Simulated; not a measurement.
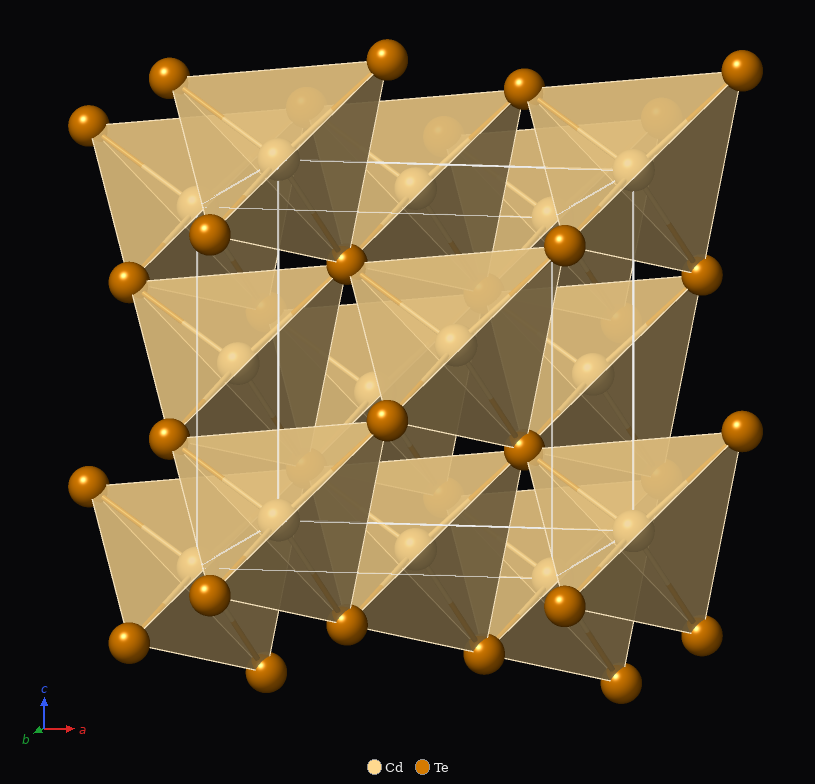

The figure gives a polyhedral picture of the atoms, viewed from a general direction. The wireframe shows the conventional unit cell. Some atoms of the next cells are drawn as well. Cell: a = 6.564 Å, b = 6.564 Å, c = 6.564 Å, α = 90.00°, β = 90.00°, γ = 90.00°.

Explain the picture.

The stoichiometry is CdTe. It is face-centred cubic, space group F-43m (No. 216). This arrangement goes by the name zinc blende (sphalerite type). With Z = 4, the cell contains 4 Cd, 4 Te. The polyhedra are CdTe4 tetrahedra; they share corners. Cd bonds to four Te in a tetrahedral arrangement at about 2.8 Å. Around each Te lie four Cd in a tetrahedral arrangement at about 2.8 Å. The bonds build a three-dimensional framework.

Origin of the cell: a structure listed in the Materials Project. Earlier steps of the study, as a rule a relaxation of our own, may have changed the cell and positions, so they can lie some per cent off the listed ones. The program was used for an electronic-structure calculation on it.

Run time: the PBEsol single point behind this (2 atoms in its input) took 0.51 s of wall time on 8 threads of Arm Neoverse V2, with a peak memory of 0.39 GiB. The host was shared with other jobs. The program was a development build.
